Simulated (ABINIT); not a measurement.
**InBi: positron calculation (part 1 of 2)**

InBi (P4/nmm, 4 atoms in the cell), computed with Kohn-Sham DFT of a periodic cell, PBEsol, JTH PAW PBE v2.0, no spin polarisation (ABINIT 10.8.3).

The structure derives from an entry of the Crystallography Open Database.

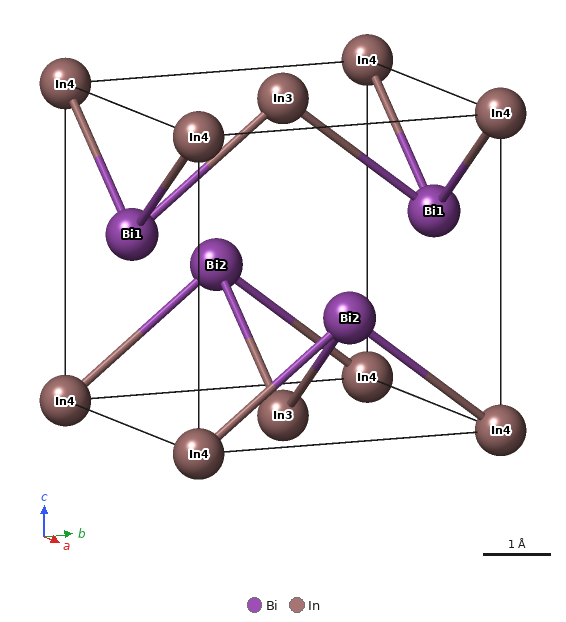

The structure (ball-and-stick view of the cell of the calculation, seen slightly off an axis; atoms are numbered from 1 in the order of the input). An atom can appear more than once, as a periodic image. Near neighbours in the periodic cell (some may lie outside the picture): Bi has 4 In at 3.12 Å; In has 4 Bi at 3.12 Å.

## Results in brief

| quantity | value |
| --- | --- |
| outcome | converged |
| space group (tolerance 0.01 Å) | P4/nmm (129) |
| electrons treated | 56 |
| free energy | −7087.7294 eV |
| positron lifetime (one of the program's estimates) | 219.7 ps |
| Fermi energy | 6.182 eV |
| gap on the k-point mesh | none (metallic) |
| pressure | −1.59 GPa |
| largest force (length of the vector) | 0.058 eV/Å |
| hardware | 1 thread of Arm Neoverse V2, 112 GiB of memory available, shared host |

## Remarks

Points of doubt noted for this run: cutoff too low for stress; PAW basis incomplete for positron. Spin–orbit coupling is left out, which matters for Bi.

## Input file
```
# Datasets
ndtset 2

# Pseudopotentials
pp_dirpath "./"
pseudos "Bi.GGA_PBE-JTH.xml, In.GGA_PBE-JTH.xml"

# Structure
acell 3*1.0 Angstrom
rprim
     4.9589000000     0.0000000000     0.0000000000
     0.0000000000     4.9589000000     0.0000000000
     0.0000000000     0.0000000000     4.8396000000
ntypat 2
znucl 83 49
natom 4
typat 1 1 2 2
xred
            1/2            0.0   0.6082000000
            0.0            1/2   0.3918000000
            1/2            1/2            0.0
            0.0            0.0            0.0

# Plane-wave basis
ecut 19.0
pawecutdg 38.0

# Exchange and correlation
ixc -116133

# SCF cycle
nstep 80

# Output
iomode 3
prteig 0
prtebands 0
prtwf 0

# Dataset 1: electrons
kptopt1 1
ngkpt1 4 4 4
nshiftk1 1
shiftk1 0.0 0.0 0.0
nband1 34
occopt1 3
tsmear1 0.2 eV
tolvrs1 1.0e-10
prtden1 1

# Dataset 2: positron in the electrons' density
positron2 1
ixcpositron2 31
getden2 1
kptopt2 0
nkpt2 1
kpt2 0.0 0.0 0.0
nband2 1
occopt2 2
occ2 1.0
posocc2 1.0
toldfe2 1.0e-7
nline2 10
nnsclo2 2
optforces2 0
optstress2 0
prtden2 0
```

Command:
```bash
abinit run.abi > log 2>&1
```

## The program's output
```
.Version 10.8.3 of ABINIT
 DATASET    1 : space group P4/n m m (#129); Bravais tP (primitive tetrag.)
================================================================================
 Values of the parameters that define the memory need for DATASET  1.
     intxc =       0    ionmov =       0      iscf =      17    lmnmax =      18
     lnmax =       6     mgfft =      40  mpssoang =       3    mqgrid =    3001
     natom =       4  nloc_mem =       2    nspden =       1   nspinor =       1
    nsppol =       1      nsym =      16    n1xccc =       1    ntypat =       2
    occopt =       3   xclevel =       2
       mpw =        3200          nfft =       57600          nkpt =          18
 PAW method is used; the additional fine FFT grid is defined by:
   mgfftf=        54    nfftf =    157464
================================================================================
================================================================================

 DATASET    2 : space group P4/n m m (#129); Bravais tP (primitive tetrag.)
================================================================================
 Values of the parameters that define the memory need for DATASET  2.
     intxc =       0    ionmov =       0      iscf =      17    lmnmax =      18
     lnmax =       6     mgfft =      40  mpssoang =       3    mqgrid =    3001
     natom =       4  nloc_mem =       2    nspden =       1   nspinor =       1
    nsppol =       1      nsym =      16    n1xccc =       1    ntypat =       2
    occopt =       2   xclevel =       2
       mpw =        1583          nfft =       57600          nkpt =           1
 PAW method is used; the additional fine FFT grid is defined by:
   mgfftf=        54    nfftf =    157464
================================================================================
================================================================================

--------------------------------------------------------------------------------
------------- Echo of variables that govern the present computation ------------
--------------------------------------------------------------------------------
 -outvars: echo values of preprocessed input variables --------
            acell      1.8897261259E+00  1.8897261259E+00  1.8897261259E+00 Bohr
              amu      2.08980370E+02  1.14820000E+02
             ecut      1.90000000E+01 Hartree
           getden1          0
           getden2          1
              ixc     -116133
      ixcpositron1          1
      ixcpositron2         31
           jdtset        1    2
           kptopt1          1
           kptopt2          0
         kptrlatt        4    0    0      0    4    0      0    0    4
          kptrlen1     3.65820742E+01
          kptrlen2     3.00000000E+01
            natom           4
            nband1         34
            nband2          1
           ndtset           2
            ngfft          40      40      36
          ngfftdg          54      54      54
             nkpt1         18
             nkpt2          1
            nline1          4
            nline2         10
           nnsclo1          0
           nnsclo2          2
            nstep          80
             nsym          16
           ntypat           2
           occopt1          3
           occopt2          2
        optforces1          2
        optforces2          0
        optstress1          1
        optstress2          0
        pawecutdg      3.80000000E+01 Hartree
         positron1          0
         positron2          1
           prtden1          1
           prtden2          0
        prtebands           0
           prteig           0
            prtwf           0
            rprim      4.9589000000E+00  0.0000000000E+00  0.0000000000E+00
                       0.0000000000E+00  4.9589000000E+00  0.0000000000E+00
                       0.0000000000E+00  0.0000000000E+00  4.8396000000E+00
           shiftk1     0.00000000E+00  0.00000000E+00  0.00000000E+00
           shiftk2     5.00000000E-01  5.00000000E-01  5.00000000E-01
          spgroup         129
           toldfe1     0.00000000E+00 Hartree
           toldfe2     1.00000000E-07 Hartree
           tolvrs1     1.00000000E-10
           tolvrs2     0.00000000E+00
           tsmear1     7.34986444E-03 Hartree
           tsmear2     1.00000000E-02 Hartree
            typat      1  1  2  2
           useylm           1
           xangst      2.4794500000E+00  0.0000000000E+00  2.9434447200E+00
                       0.0000000000E+00  2.4794500000E+00  1.8961552800E+00
                       2.4794500000E+00  2.4794500000E+00  0.0000000000E+00
                       0.0000000000E+00  0.0000000000E+00  0.0000000000E+00
            xcart      4.6854814429E+00  0.0000000000E+00  5.5623043875E+00
                       0.0000000000E+00  4.6854814429E+00  3.5832141714E+00
                       4.6854814429E+00  4.6854814429E+00  0.0000000000E+00
                       0.0000000000E+00  0.0000000000E+00  0.0000000000E+00
             xred      5.0000000000E-01  0.0000000000E+00  6.0820000000E-01
                       0.0000000000E+00  5.0000000000E-01  3.9180000000E-01
                       5.0000000000E-01  5.0000000000E-01  0.0000000000E+00
                       0.0000000000E+00  0.0000000000E+00  0.0000000000E+00
            znucl       83.00000   49.00000

================================================================================

 chkinp: Checking input parameters for consistency, jdtset=   1.

 chkinp: Checking input parameters for consistency, jdtset=   2.

================================================================================
== DATASET  1 ==================================================================

--- !DatasetInfo
iteration_state: {dtset: 1, }
dimensions: {natom: 4, nkpt: 18, mband: 34, nsppol: 1, nspinor: 1, nspden: 1, mpw: 3200, }
cutoff_energies: {ecut:  19.0, pawecutdg:  38.0, }
electrons: {nelect:   5.60000000E+01, charge:   0.00000000E+00, occopt:   3.00000000E+00, tsmear:   7.34986444E-03, }
meta: {optdriver: 0, ionmov: 0, optcell: 0, iscf: 17, paral_kgb: 0, }
...

 Real(R)+Recip(G) space primitive vectors, cartesian coordinates (Bohr,Bohr^-1):
 R(1)=  9.3709629  0.0000000  0.0000000  G(1)=  0.1067126  0.0000000  0.0000000
 R(2)=  0.0000000  9.3709629  0.0000000  G(2)=  0.0000000  0.1067126  0.0000000
 R(3)=  0.0000000  0.0000000  9.1455186  G(3)=  0.0000000  0.0000000  0.1093432
 Unit cell volume ucvol=  8.0311321E+02 bohr^3
 Angles (23,13,12)=  9.00000000E+01  9.00000000E+01  9.00000000E+01 degrees

 Coarse grid specifications (used for wave-functions):

 getcut: wavevector=  0.0000  0.0000  0.0000  ngfft=  40  40  36
         ecut(hartree)=     19.000   => boxcut(ratio)=   2.00610

 Fine grid specifications (used for densities):

 getcut: wavevector=  0.0000  0.0000  0.0000  ngfft=  54  54  54
         ecut(hartree)=     38.000   => boxcut(ratio)=   2.07660

--- Pseudopotential description ------------------------------------------------
- pspini: atom type   1  psp file is ./Bi.GGA_PBE-JTH.xml
 Pseudopotential format is: paw10
 basis_size (lnmax)=  6 (lmn_size= 18), orbitals=   0   0   1   1   2   2
 Spheres core radius: rc_sph= 2.41230754
 Shapefunction is BESSEL type: shapef(r,l)=aa(1,l)*jl(q(1,l)*r)+aa(2,l)*jl(q(2,l)*r)
 Radius for shape functions =  2.20555141
 Compensation charge density is not taken into account in XC energy/potential

- pspini: atom type   2  psp file is ./In.GGA_PBE-JTH.xml
 Pseudopotential format is: paw10
 basis_size (lnmax)=  6 (lmn_size= 18), orbitals=   0   0   1   1   2   2
 Spheres core radius: rc_sph= 2.50644782
 Shapefunction is BESSEL type: shapef(r,l)=aa(1,l)*jl(q(1,l)*r)+aa(2,l)*jl(q(2,l)*r)
 Radius for shape functions =  1.40569481
 Compensation charge density is not taken into account in XC energy/potential

   6.00449312E+03                                ecore*ucvol(ha*bohr**3)
--------------------------------------------------------------------------------

================================================================================

--- !BeginCycle
iteration_state: {dtset: 1, }
solver: {iscf: 17, nstep: 80, nline: 4, wfoptalg: 10, }
tolerances: {tolvrs: 1.00E-10, }
...

     iter   Etot(hartree)      deltaE(h)  residm     nres2
 ETOT  1  -255.12971979583    -2.551E+02 2.964E+00 4.719E+01
 ETOT  2  -260.63584795890    -5.506E+00 1.669E-01 4.343E+01
 ETOT  3  -260.52028976345     1.156E-01 4.222E-02 1.126E+01
 ETOT  4  -260.47966857156     4.062E-02 1.161E-02 1.854E+00
 ETOT  5  -260.47464275638     5.026E-03 1.199E-02 8.516E-01
 ETOT  6  -260.47058981018     4.053E-03 6.572E-03 2.152E-01
 ETOT  7  -260.46917637335     1.413E-03 3.837E-03 1.375E-03
 ETOT  8  -260.46924261224    -6.624E-05 1.148E-03 3.304E-04
 ETOT  9  -260.46924920783    -6.596E-06 1.058E-03 1.719E-04
 ETOT 10  -260.46924936995    -1.621E-07 4.694E-04 6.531E-05
 ETOT 11  -260.46924939879    -2.884E-08 3.968E-04 8.406E-06
 ETOT 12  -260.46924940094    -2.150E-09 1.697E-04 3.666E-07
 ETOT 13  -260.46924940264    -1.702E-09 1.414E-04 2.930E-07
 ETOT 14  -260.46924940154     1.099E-09 5.947E-05 1.624E-08
 ETOT 15  -260.46924940164    -9.618E-11 5.491E-05 4.501E-09
 ETOT 16  -260.46924940165    -8.413E-12 4.059E-05 2.487E-10
 ETOT 17  -260.46924940165    -1.080E-12 5.055E-05 2.912E-11

 At SCF step   17       nres2   =  2.91E-11 < tolvrs=  1.00E-10 =>converged.

 Cartesian components of stress tensor (hartree/bohr^3)
  sigma(1 1)=  5.09367205E-05  sigma(3 2)=  0.00000000E+00
  sigma(2 2)=  5.09367205E-05  sigma(3 1)=  0.00000000E+00
  sigma(3 3)=  6.03025723E-05  sigma(2 1)=  0.00000000E+00

--- !ResultsGS
iteration_state: {dtset: 1, }
comment   : Summary of ground state results
lattice_vectors:
- [  9.3709629,   0.0000000,   0.0000000, ]
- [  0.0000000,   9.3709629,   0.0000000, ]
- [  0.0000000,   0.0000000,   9.1455186, ]
lattice_lengths: [   9.37096,    9.37096,    9.14552, ]
lattice_angles: [ 90.000,  90.000,  90.000, ] # degrees, (23, 13, 12)
lattice_volume:   8.0311321E+02
convergence: {deltae: -1.080E-12, res2:  2.912E-11, residm:  5.055E-05, diffor: null, }
etotal    :  -2.60469249E+02
entropy   :   0.00000000E+00
fermie    :   2.27190634E-01
cartesian_stress_tensor: # hartree/bohr^3
- [  5.09367205E-05,   0.00000000E+00,   0.00000000E+00, ]
- [  0.00000000E+00,   5.09367205E-05,   0.00000000E+00, ]
- [  0.00000000E+00,   0.00000000E+00,   6.03025723E-05, ]
pressure_GPa:  -1.5905E+00
xred      :
- [  5.0000E-01,   0.0000E+00,   6.0820E-01, Bi]
- [  0.0000E+00,   5.0000E-01,   3.9180E-01, Bi]
- [  5.0000E-01,   5.0000E-01,   0.0000E+00, In]
- [  0.0000E+00,   0.0000E+00,   0.0000E+00, In]
cartesian_forces: # hartree/bohr
- [ -0.00000000E+00,  -5.26133837E-33,  -1.11939341E-03, ]
- [ -0.00000000E+00,  -5.26133837E-33,   1.11939341E-03, ]
- [  3.36725656E-31,  -3.41986994E-31,   5.42101086E-20, ]
- [ -3.36725656E-31,   3.52509671E-31,   5.42101086E-20, ]
force_length_stats: {min:   5.42101086E-20, max:   1.11939341E-03, mean:   5.59696707E-04, }
...

 Integrated electronic density in atomic spheres:
 ------------------------------------------------
 Atom  Sphere_radius  Integrated_density
    1        2.41231         12.15917913
    2        2.41231         12.15917913
    3        2.50645         11.12103285
    4        2.50645         11.12103285

================================================================================

 ----iterations are completed or convergence reached----
```
